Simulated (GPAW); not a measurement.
## SnP (I4mm): the P K absorption edge

What does one-electron theory with a core hole give for the P K edge of SnP (I4mm)?

Program: GPAW 26.7.0. Level of theory: X-ray absorption from dipole matrix elements to empty bands, plane-wave PAW LDA. Results are calculated unless marked as measured.

### 1. Starting point

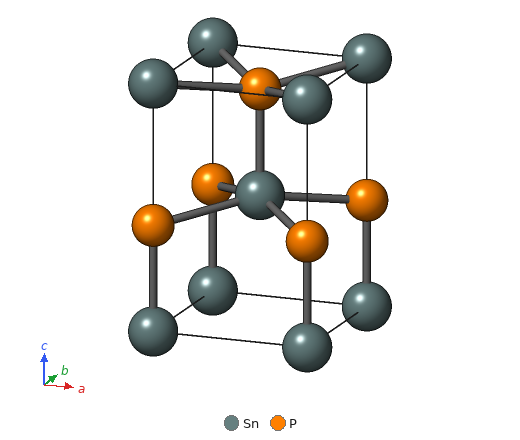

The cell as given, slightly off an axis (tin teal, phosphorus orange). This picture shows the conventional cell, with its axes. Some periodic images of atoms are drawn too.

### 2. The field without a hole

The ground state comes first: it tells whether the system has a gap, which decides how the excited electron is treated.

Input file scf.py:

```python
import numpy as np
from ase import Atoms
from ase.parallel import parprint, paropen
from gpaw import GPAW, PW, FermiDirac, Mixer, MixerDif, setup_paths
from gpaw.test import gen
setup_paths.insert(0, '.')
gen('P', name='nch1s', xcname='LDA', corehole=(1, 0, 0), write_xml=True)
from gpaw.mpi import world
world.barrier()

atoms = Atoms('SnP',
    cell=[[-1.9155, 1.9155, 2.9815],
     [1.9155, -1.9155, 2.9815],
     [1.9155, 1.9155, -2.9815]],
    scaled_positions=[[0, 0, 0],
     [0.428, 0.428, 0]],
    pbc=True)
atoms.calc = calc = GPAW(legacy_gpaw=True, mode=PW(430, force_complex_dtype=True), xc='LDA', setups={1: 'nch1s'},
    kpts={'size': (9, 9, 9), 'gamma': True}, occupations=FermiDirac(0.05),
    charge=0, mixer=Mixer(0.1, 5, 50), maxiter=150,
    convergence={'density': 0.0001, 'eigenstates': 1e-6}, txt='scf.txt')
energy = atoms.get_potential_energy() + calc.get_reference_energy()
ef = calc.get_fermi_level()
out = dict(energy=energy, fermi=ef, forces=atoms.get_forces().tolist())
parprint(f'all-electron energy {energy:.4f} eV, Fermi level {ef:.4f} eV')
ev = np.array([[calc.get_eigenvalues(k, s) for k in range(len(calc.get_ibz_k_points()))] for s in range(calc.get_number_of_spins())])
out['homo'], out['lumo'], out['counts'] = ev[ev < ef].max(), ev[ev > ef].min(), sorted(set((ev < ef).sum((0, 2)).tolist()))
out['filled'] = (ev[:, 0] < ef).sum(1).tolist()
import json
with paropen('out.json', 'w') as f:
    json.dump(out, f)
```

Command:

```sh
$ OMP_NUM_THREADS=1 mpirun -n 4 gpaw python scf.py
```

Numbers of over 12 decimals in the logs are rounded to 6 here.

What it wrote:

```text
Input parameters:
  convergence: {density: 0.0001,
                eigenstates: 1e-06}
  kpts: {gamma: True,
         size: (9, 9, 9)}
  maxiter: 150
  mixer: {backend: pulay,
          beta: 0.1,
          method: separate,
          nmaxold: 5,
          weight: 50}
  mode: {ecut: 430.0,
         force_complex_dtype: True,
         name: pw}
  occupations: {fixmagmom: False,
                name: fermi-dirac,
                width: 0.05}
  setups: {1: nch1s}

Initialize ...

[... PAW data sets ...]

Reference energy: -177138.192621  # eV

Spin-paired calculation

[... convergence settings ...]
Symmetries present (total): 8
  [... symmetry matrices ...]

729 k-points: 9 x 9 x 9 Monkhorst-Pack grid
75 k-points in the irreducible part of the Brillouin zone
       k-points in crystal coordinates                weights
   0:     0.00000000    0.00000000    0.00000000          1/729
   1:     0.11111111   -0.11111111    0.00000000          4/729
   2:     0.11111111   -0.11111111    0.11111111          4/729
   3:     0.11111111    0.00000000    0.00000000          8/729
   4:     0.11111111    0.11111111   -0.11111111          2/729
   5:     0.22222222   -0.22222222    0.00000000          4/729
   6:     0.22222222   -0.22222222    0.11111111          8/729
   7:     0.22222222   -0.22222222    0.22222222          4/729
   8:     0.22222222   -0.11111111    0.00000000         16/729
   9:     0.22222222   -0.11111111    0.11111111          8/729
          ...
  74:     0.44444444    0.44444444    0.44444444          8/729

Wave functions: Plane wave expansion
  Cutoff energy: 430.000 eV
  Number of coefficients (min, max): 866, 903
  Pulay-stress correction: 0.000000 eV/Ang^3 (de/decut=0.000000)
  Using FFTW library
  Wavefunction extrapolation:
    Improved wavefunction reuse through dual PAW basis

Occupation numbers: Fermi-Dirac:
  width: 0.0500  # eV

Eigensolver
   Davidson(niter=2)

Densities:
  Coarse grid: 20*20*20 grid
  Fine grid: 40*40*40 grid
  Total Charge: 0.000000

Density mixing:
  Method: separate
  Backend: pulay
  Linear mixing parameter: 0.1
  old densities: 5
  Width of damping distribution: 1.1
  Damping of long wavelength oscillations: 50

[... Hamiltonian set-up ...]
Number of atoms: 2
Number of atomic orbitals: 13
Number of bands in calculation: 13
Number of valence electrons: 19
Bands to converge: occupied

... initialized

Initializing position-dependent things.

Density initialized from atomic densities
Creating initial wave functions:
  13 bands from LCAO basis set

       P

       Sn

Atomic positions and initial magnetic moments

Positions:
   0 Sn     0.000000    0.000000    0.000000    ( 0.0000,  0.0000,  0.0000)
   1 P      0.000000   -0.000000    2.552164    ( 0.0000,  0.0000,  0.0000)

Unit cell:
           periodic     x           y           z      points  spacing
  1. axis:    yes   -1.915500    1.915500    2.981500    20     0.1612
  2. axis:    yes    1.915500   -1.915500    2.981500    20     0.1612
  3. axis:    yes    1.915500    1.915500   -2.981500    20     0.1354

  Lengths:   4.028352   4.028352   4.028352
  Angles:  123.215583 123.215583  84.515206

Effective grid spacing dv^(1/3) = 0.1762

iter:   1   -10.927876
iter:   2   -10.874578   -1.38  -1.27
iter:   3   -10.771523   -1.96  -1.35
iter:   4   -10.768804   -3.23  -1.70
iter:   5   -10.765889c  -3.48  -1.85
iter:   6   -10.765586c  -4.43  -2.68
iter:   7   -10.765518c  -4.96  -2.89
iter:   8   -10.765470c  -5.05  -3.08
iter:   9   -10.765460c  -6.47c -3.38
iter:  10   -10.765470c  -6.24c -3.43
iter:  11   -10.765479c  -6.52c -3.46
iter:  12   -10.765458c  -5.93  -3.37
iter:  13   -10.765457c  -6.51c -3.91
iter:  14   -10.765457c  -7.74c -4.14c

Converged after 14 iterations.

Dipole moment: (0.000000, -0.000000, -0.426655) |e|*Ang

Energy contributions relative to reference atoms: (reference = -177138.192621)

Kinetic:        +11.942576
Potential:      -10.925431
External:        +0.000000
XC:             -11.780860
Entropy (-ST):   -0.006373
Local:           +0.001444
SIC:             +0.000000
--------------------------
Free energy:    -10.768644
Extrapolated:   -10.765457

Showing only first 2 kpts
 Kpt  Band  Eigenvalues  Occupancy
  0     7      5.64984    2.00000
  0     8      5.64984    2.00000
  0     9      5.99748    2.00000
  0    10     11.18859    0.00000

  1     7      5.24205    2.00000
  1     8      5.60401    2.00000
  1     9      7.63094    0.00041
  1    10     10.63024    0.00000

Fermi level: 7.20604

No gap
No difference between direct/indirect transitions

Forces in eV/Ang:
  0 Sn    0.00000    0.00000   -0.23450
  1 P     0.00000    0.00000    0.24562
Scalar-relativistic atomic LDA calculation for P (Phosphorus, Z=15)
Core hole in 1s state (1s occupation: 2.0)
450 radial gridpoints.
|------------------------------------------------|
|------------------------------------------------|
[... the atom generator's iteration count ...]

Energy contributions:
-------------------------
Kinetic:     +341.479749
XC:           -21.839194
Potential:   -660.402537
-------------------------
Total:       -340.761981

state      eigenvalue         ekin         rmax
-----------------------------------------------
1s^2.0 :   -76.281580   106.327718        0.068
2s^2.0 :    -6.362337    15.621703        0.420
2p^6.0 :    -4.575935    14.804944        0.354
3s^2.0 :    -0.515028     2.181743        1.565
3p^3.0 :    -0.205646     1.462587        1.827
-----------------------------------------------
(units: Bohr and Hartree)

Generating PAW setup
Kinetic energy of the core from tauc = 333.550059
Cutoffs:
rc(s)=1.800
rc(p)=1.800
rc(d)=1.800
rc(vbar)=1.620
rc(comp)=1.800
rc(nct)=1.800

Kinetic energy of the core states: 332.728503
Charge: 0.0
Core electrons: 10.0
Valence electrons: 5.0
Pseudo-core charge: 0.181656
Shape function alpha=3.086
Pseudo-electron charge 5.454854
state    eigenvalue         norm
--------------------------------
3s(2) :    -0.515028     1.126397
*s    :     0.484972
3p(3) :    -0.205646     1.006802
*p    :     0.794354
*d    :     0.000000
--------------------------------

Diagonalizing with gridspacing h=0.050

state   all-electron     PAW
-------------------------------
3s:      -0.515028    -0.515337
3p:      -0.205646    -0.205904
*d:                    0.038554
*f:                    0.072541
-------------------------------
all-electron energy -177148.9581 eV, Fermi level 7.2060 eV
```

It took 6.1 s on 4 MPI ranks of Intel Xeon Platinum 8488C (Sapphire Rapids), shared host; peak memory 0.18 GiB; 23 s of CPU time.

The mesh shows no gap, so the system is treated as a metal and the core electron is put at the Fermi level (neutral cell).

### 3. Spectrum without a core hole, P atom 2

Without a hole the spectrum is the empty density of states of the right symmetry on the absorber, weighted by matrix elements. It needs only the small cell and serves as the baseline. The data set with a hole of occupation 0 only carries the core orbital.

The absorber has 1 Sn at 2.55 Å and 4 Sn at 2.74 Å (distorted square pyramidal, site symmetry 4mm).

Input file xas.py:

```python
import numpy as np
from ase import Atoms
from ase.parallel import parprint, paropen
from gpaw import GPAW, PW, FermiDirac, Mixer, MixerDif, setup_paths
from gpaw.test import gen
setup_paths.insert(0, '.')
gen('P', name='nch1s', xcname='LDA', corehole=(1, 0, 0), write_xml=True)
from gpaw.mpi import world
world.barrier()

atoms = Atoms('SnP',
    cell=[[-1.9155, 1.9155, 2.9815],
     [1.9155, -1.9155, 2.9815],
     [1.9155, 1.9155, -2.9815]],
    scaled_positions=[[0, 0, 0],
     [0.428, 0.428, 0]],
    pbc=True)
atoms.calc = calc = GPAW(legacy_gpaw=True, mode=PW(430, force_complex_dtype=True), xc='LDA', setups={1: 'nch1s'},
    kpts={'size': (12, 12, 12), 'gamma': True}, occupations=FermiDirac(0.1),
    charge=0, mixer=Mixer(0.1, 5, 50), maxiter=150,
    convergence={'density': 0.0001, 'eigenstates': 1e-6}, txt='scf.txt')
energy = atoms.get_potential_energy() + calc.get_reference_energy()
ef = calc.get_fermi_level()
out = dict(energy=energy, fermi=ef, forces=atoms.get_forces().tolist())
parprint(f'all-electron energy {energy:.4f} eV, Fermi level {ef:.4f} eV')
ev = np.array([[calc.get_eigenvalues(k, s) for k in range(len(calc.get_ibz_k_points()))] for s in range(calc.get_number_of_spins())])
out['homo'], out['lumo'], out['counts'] = ev[ev < ef].max(), ev[ev > ef].min(), sorted(set((ev < ef).sum((0, 2)).tolist()))
out['filled'] = (ev[:, 0] < ef).sum(1).tolist()

from ase.units import Ha
from gpaw.xas import dipole_matrix_elements
nb = int(calc.get_number_of_electrons() / 2) + 29
top = nb
nscf = calc.fixed_density(kpts={'size': (11, 11, 11), 'gamma': True},
    convergence={'eigenstates': 1.0}, txt='nscf.txt')
nscf.diagonalize_full_hamiltonian(nbands=nb)
cell = atoms.cell.array
ops = [cell.T @ U.T @ np.linalg.inv(cell.T) for U in nscf.wfs.kd.symmetry.op_scc]
E = np.arange(-25, 34, 0.1)
fwhm = np.interp(E, [4, 25], [0.9, 3.5])
Y, X, zero, highest = 0, 0, 1e9, 1e9
for spin in range(nscf.get_number_of_spins()):
    wfs = nscf.wfs
    mine = wfs.bd.get_slice()  # this rank's bands
    A = dipole_matrix_elements(wfs.setups[1])
    eps = np.zeros((wfs.kd.nibzkpts, nb))
    d = np.zeros((3, A.shape[1], wfs.kd.nibzkpts, nb), complex)
    for kpt in wfs.kpt_u:
        if kpt.s == spin and 1 in kpt.P_ani:
            eps[kpt.k, mine] = kpt.eps_n * Ha
            d[:, :, kpt.k, mine] = (kpt.weight * wfs.nspins / 2) ** 0.5 * np.inner(A, kpt.P_ani[1])
    world.sum(eps)
    world.sum(d)
    T = np.einsum('amkn,bmkn->abkn', d, d.conj()).real
    T = sum(np.einsum('ai,ijkn,bj->abkn', R, T, R) for R in ops) / len(ops)
    empty = eps > ef
    zero, highest = min(zero, eps[empty].min()), min(highest, eps[:, top - 1].min())
    lines = [(eps, T, empty)] if spin == 0 else lines + [(eps, T, empty)]
for eps, T, empty in lines:
    f = np.einsum('aakn->akn', T).reshape(3, -1)
    x = eps.ravel() - zero
    w = np.interp(x, E, fwhm) / 2.35482
    g = np.exp(-0.5 * ((E[:, None] - x) / w) ** 2) / (w * (2 * np.pi) ** 0.5)
    Y = Y + (f * empty.ravel()) @ g.T
    X = X + (f * ~empty.ravel()) @ g.T
out.update(E=E.round(2).tolist(), xas=Y.tolist(), xes=X.tolist(), zero=zero, valid=highest - zero, nk=len(eps), nb=nb)
for i in range(0, len(E), 10):
    parprint(f'{E[i]:7.2f}', *(f'{v:10.3e}' for v in Y[:, i]))
import json
with paropen('out.json', 'w') as f:
    json.dump(out, f)
```

Command:

```sh
$ OMP_NUM_THREADS=1 mpirun -n 4 gpaw python xas.py
```

What it wrote:

```text
Input parameters:
  convergence: {density: 0.0001,
                eigenstates: 1e-06}
  kpts: {gamma: True,
         size: (12, 12, 12)}
  maxiter: 150
  mixer: {backend: pulay,
          beta: 0.1,
          method: separate,
          nmaxold: 5,
          weight: 50}
  mode: {ecut: 430.0,
         force_complex_dtype: True,
         name: pw}
  occupations: {fixmagmom: False,
                name: fermi-dirac,
[...]
*p    :     0.794354
*d    :     0.000000
--------------------------------

Diagonalizing with gridspacing h=0.050

state   all-electron     PAW
-------------------------------
3s:      -0.515028    -0.515337
3p:      -0.205646    -0.205904
*d:                    0.038554
*f:                    0.072541
-------------------------------
all-electron energy -177148.9666 eV, Fermi level 7.0692 eV
[...]
32.00  4.193e-06  4.193e-06  4.477e-06
  33.00  4.101e-06  4.101e-06  4.160e-06
[key lines of the parts left out:]
Converged after 15 iterations.
Dipole moment: (0.000000, 0.000000, -0.428599) |e|*Ang
Free energy:    -10.782455
Fermi level: 7.06924
```

Elapsed: 45 s, on 4 MPI ranks; peak memory 0.3 GiB.

The P K spectrum, P atom 2, no core hole (energy from the lowest empty level; intensity scaled to a mean of 1 over the first 20 eV; polarised curves are means over the symmetry-equivalent atoms):

| E (eV) | isotropic | ε ⊥ c | ε ∥ c |
| --- | --- | --- | --- |
| -2.0 | 0.00 | 0.00 | 0.00 |
| -0.5 | 0.06 | 0.07 | 0.05 |
| 1.0 | 1.16 | 1.53 | 0.43 |
| 2.5 | 1.02 | 0.81 | 1.46 |
| 4.0 | 1.82 | 1.87 | 1.71 |
| 5.5 | 1.87 | 1.87 | 1.86 |
| 7.0 | 1.36 | 1.45 | 1.18 |
| 8.5 | 0.86 | 1.03 | 0.52 |
| 10.0 | 0.55 | 0.57 | 0.50 |
| 11.5 | 0.67 | 0.47 | 1.06 |
| 13.0 | 0.81 | 0.71 | 1.00 |
| 14.5 | 0.78 | 0.75 | 0.82 |
| 16.0 | 0.81 | 0.77 | 0.88 |
| 17.5 | 0.77 | 0.76 | 0.80 |
| 19.0 | 0.73 | 0.72 | 0.76 |
| 20.5 | 0.71 | 0.72 | 0.70 |
| 22.0 | 0.77 | 0.82 | 0.66 |
| 23.5 | 0.88 | 0.98 | 0.70 |
| 25.0 | 1.01 | 1.10 | 0.83 |
| 26.5 | 1.02 | 1.07 | 0.91 |
| 28.0 | 0.89 | 0.90 | 0.87 |
| 29.5 | 0.82 | 0.79 | 0.87 |
| 31.0 | 0.90 | 0.87 | 0.96 |

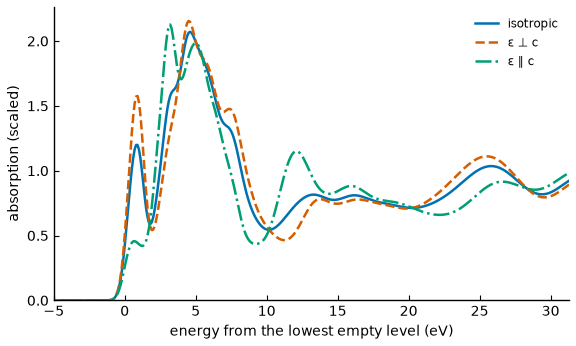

The P K edge, P atom 2, no core hole: main maxima at 0.8, 4.6 and 13.3 eV.

Main maxima below 24 eV (height): 0.8 eV (1.20), 4.6 eV (2.07) and 13.3 eV (0.82). A K edge sees empty p states on the absorber.

The same matrix elements for filled bands give the P K emission of P atom 2 (ground-state approximation; energy from the lowest empty level, largest value 1):

| E (eV) | emission |
| --- | --- |
| -24.0 | 0.00 |
| -22.5 | 0.00 |
| -21.0 | 0.00 |
| -19.5 | 0.00 |
| -18.0 | 0.00 |
| -16.5 | 0.00 |
| -15.0 | 0.00 |
| -13.5 | 0.00 |
| -12.0 | 0.01 |
| -10.5 | 0.01 |
| -9.0 | 0.01 |
| -7.5 | 0.18 |
| -6.0 | 0.12 |
| -4.5 | 0.41 |
| -3.0 | 0.84 |
| -1.5 | 0.93 |
| 0.0 | 0.15 |
| 1.5 | 0.00 |
| 3.0 | 0.00 |

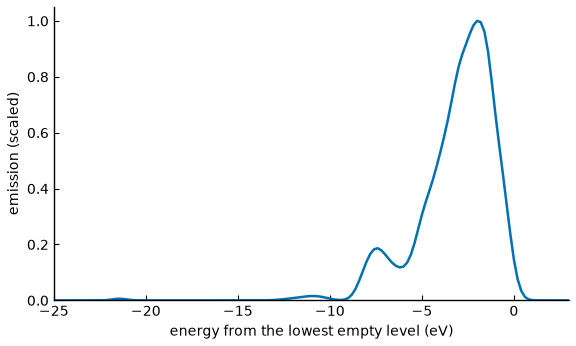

X-ray emission from the filled bands.

Emission maxima: -7.4 eV (0.19) and -2.0 eV (1.00).

### 4. Supercell without a hole, the energy reference

The photon energy needs a difference of total energies, so the cell and mesh of the coming hole run are first run without a hole.

scf.py: that of step 2 with these lines changed.

```diff
@@ -10,11 +10,17 @@
 
-atoms = Atoms('SnP',
-    cell=[[-1.9155, 1.9155, 2.9815],
-     [1.9155, -1.9155, 2.9815],
-     [1.9155, 1.9155, -2.9815]],
+atoms = Atoms('Sn4P4',
+    cell=[[3.831, -3.831, 0],
+     [-3.831, -3.831, 0],
+     [0, 3.831, -5.963]],
     scaled_positions=[[0, 0, 0],
-     [0.428, 0.428, 0]],
+     [0.75, 0.25, 0.5],
+     [0.5, 0.5, 0],
+     [0.25, 0.75, 0.5],
+     [0.786, 0.786, 0.572],
+     [0.536, 0.036, 0.072],
+     [0.286, 0.286, 0.572],
+     [0.036, 0.536, 0.072]],
     pbc=True)
-atoms.calc = calc = GPAW(legacy_gpaw=True, mode=PW(430, force_complex_dtype=True), xc='LDA', setups={1: 'nch1s'},
-    kpts={'size': (9, 9, 9), 'gamma': True}, occupations=FermiDirac(0.05),
+atoms.calc = calc = GPAW(legacy_gpaw=True, mode=PW(430, force_complex_dtype=True), xc='LDA', setups={4: 'nch1s'},
+    kpts={'size': (5, 5, 5), 'gamma': True}, occupations=FermiDirac(0.1),
     charge=0, mixer=Mixer(0.1, 5, 50), maxiter=150,
```

Command:

```sh
$ OMP_NUM_THREADS=1 mpirun -n 4 gpaw python scf.py
```

What it wrote:

```text
Input parameters:
  convergence: {density: 0.0001,
                eigenstates: 1e-06}
  kpts: {gamma: True,
         size: (5, 5, 5)}
  maxiter: 150
  mixer: {backend: pulay,
          beta: 0.1,
          method: separate,
          nmaxold: 5,
          weight: 50}
  mode: {ecut: 430.0,
         force_complex_dtype: True,
         name: pw}
  occupations: {fixmagmom: False,
                name: fermi-dirac,
[...]
<dir> UserWarning: Initial realspace grid (27,27,35) inconsistent with symmetries.
  warnings.warn(
<dir> UserWarning: Using symmetrized grid: (35,35,35).

  warnings.warn('Using symmetrized grid: ({},{},{}).\n'.format(*N_c))
<dir> UserWarning: Initial realspace grid (27,27,35) inconsistent with symmetries.
  warnings.warn(
<dir> UserWarning: Using symmetrized grid: (35,35,35).

  warnings.warn('Using symmetrized grid: ({},{},{}).\n'.format(*N_c))
all-electron energy -708595.9099 eV, Fermi level 7.0482 eV
[key lines of the parts left out:]
Converged after 14 iterations.
Dipole moment: (-0.000000, -3.167315, 14.950543) |e|*Ang
Free energy:    -43.163886
Fermi level: 7.04822
```

Wall time 23 s (4 MPI ranks); peak memory 0.26 GiB.

Reference energy: -708595.910 eV with the cores included.

[end of part 1 of 3]

[Banner, clock and machine lines of the logs are left out without a mark of their own.]

[Logs are printed without paths, hosts, clocks, repeated set-up lines and the standing remarks that a program may print on its own settings, such as how far it seeks lower states.]

[Hosts, paths, dates, database ids (printed as entryN), source tags and the programs' standing remarks are cut or masked in the printed files.]

[Lists of maxima count a maximum above −3 eV only where it reaches 4 % of the highest in the window and stands out from its surroundings by 2 % of it (1.5 % where it reaches 55 %); shoulders and weaker maxima are passed over, and of the rest the first, up to two pre-edge ones and the few strongest are named.]
